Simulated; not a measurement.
## Dielectric function and optical constants of AlCo: ground state and bands

DFT, PBE, plane-wave PAW, default files, scalar-relativistic, ground state.

The self-consistent density comes first; it also tells whether there is a gap, which decides the occupations and the need for a Drude term.

Contents of input.yaml:

```yaml
crystal:
  lattice:
    - [2.81940321, 0.0, 0.0]
    - [0.0, 2.81940321, 0.0]
    - [0.0, 0.0, 2.81940321]
  atoms:
    - { symbol: Co, position: [0.5, 0.5, 0.5] }
    - { symbol: Al, position: [0.0, 0.0, 0.0] }
kpoints:
  mp_grid: { grid: [8, 8, 8] }
  band_path:
    path:
      - [[0.0, 0.0, 0.0], [0.0, 0.5, 0.0], [0.5, 0.5, 0.0], [0.0, 0.0, 0.0], [0.5, 0.5, 0.5], [0.0, 0.5, 0.0]]
      - [[0.5, 0.5, 0.0], [0.5, 0.5, 0.5]]
    npoints: 8
scf:
  occupations: { method: fermi_dirac, width: 0.05 }
  n_extra_bands: 6
hamiltonian:
  xc: pbe
  pseudopotentials: { kind: paw }
output:
  forces: true
  stress: true
  populations: true
  write_bands: true
```

On the command line:

```bash
$ dft run input.yaml --threads 4 --pin off --max-ram 8192MiB --backend cpu --events-out ev --progress --plain --runs-dir out
```

Before running it: what should come out for the electronic bands?

An even count of 20 valence electrons could fill 10 bands, but bands overlap in energy here, so the system is a metal.

This run has no spin polarisation, although Co can carry a moment.

Numbers from this step:

```
volume              : 22.41 Å³
gap on the path     : 0 eV
```

The electronic bands at the labelled points (eV, zero at the Fermi level; # counts the bands kept):

```
    point     #3     #4     #5     #6     #7    #8     #9    #10
        Γ  -3.12  -0.88  -0.88  -0.88   6.11  6.11   6.11   8.83
        X  -2.50  -1.79  -1.79  -0.76   0.20  8.38  10.70  10.70
        M  -2.77  -2.77  -1.58  -1.58  -0.24  2.50   3.67  13.11
        Γ  -3.12  -0.88  -0.88  -0.88   6.11  6.11   6.11   8.83
        R  -4.11  -0.20  -0.20   2.34   2.34  2.34   4.42   5.52
        X  -2.50  -1.79  -1.79  -0.76   0.20  8.38  10.70  10.70
jump to M  -2.77  -2.77  -1.58  -1.58  -0.24  2.50   3.67  13.11
        R  -4.11  -0.20  -0.20   2.34   2.34  2.34   4.42   5.52
```

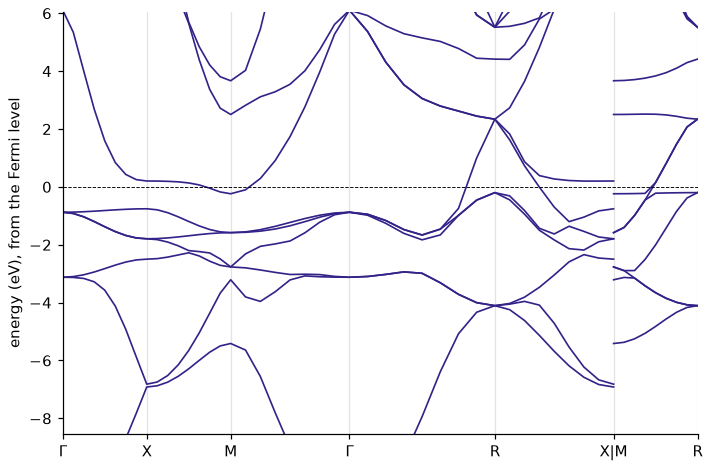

Electronic bands along the path.

Measured cost: 0.8 s on 4 threads of Intel Xeon at 2.70GHz, shared host (SCF and bands, PBE, AlCo, 2 atoms, k-mesh 8×8×8, cutoff 420 eV).

[Logs are printed without paths, hosts, clocks, repeated set-up lines and the standing remarks that a program may print on its own settings, such as how far it seeks lower states.]

[Hosts, paths, dates, database ids (printed as entryN), source tags and the programs' standing remarks are cut or masked in the printed files.]
